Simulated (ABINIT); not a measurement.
# Bands of LiH along high-symmetry lines

LiH in the cubic space group Fm3̄m; a = 4.074 Å. The plot shows bands taken from a PBE calculation by ABINIT (a plane-wave cutoff of 898 eV). Dots are the computed points. Zero is the top of the valence band.

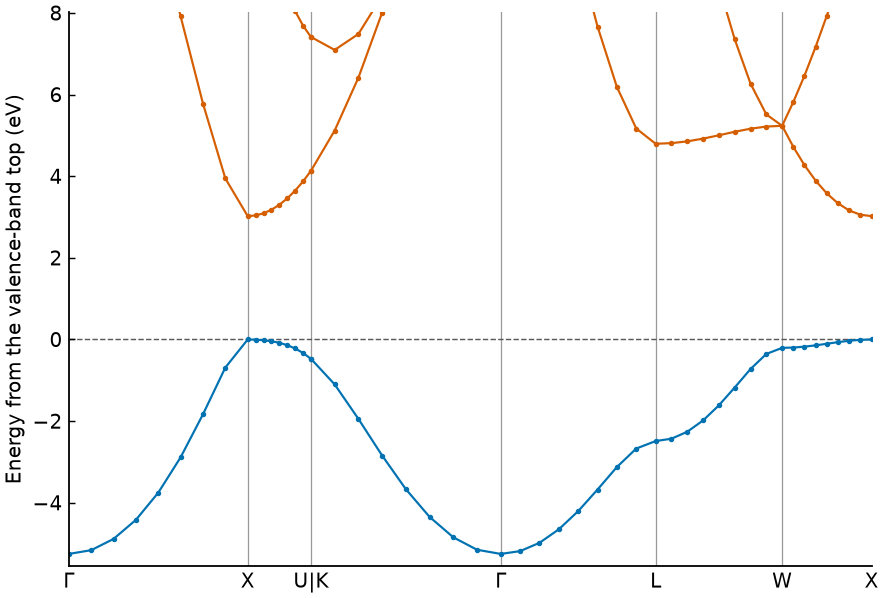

Both band edges lie at X on this path. The smallest gap on the path, 3.02 eV, is a vertical one to within 0.01 eV. The uppermost valence band stands alone and spans 5.3 eV. PBE as a rule gives too small a gap, so the measured one is probably larger.

Measured cost of this study's runs, whether or not they are used above (ABINIT, PBE, LiH, 2 atoms, cutoff 33 Ha), all on 4 MPI ranks of Arm Neoverse V1, shared host:

| run | k-mesh | wall time |
| --- | --- | --- |
| SCF | 8×8×8 | 2.8 s |
| bands | – | 2.6 s |

Each time is that of one step. Some steps read the files of earlier runs, which need not all be listed here.
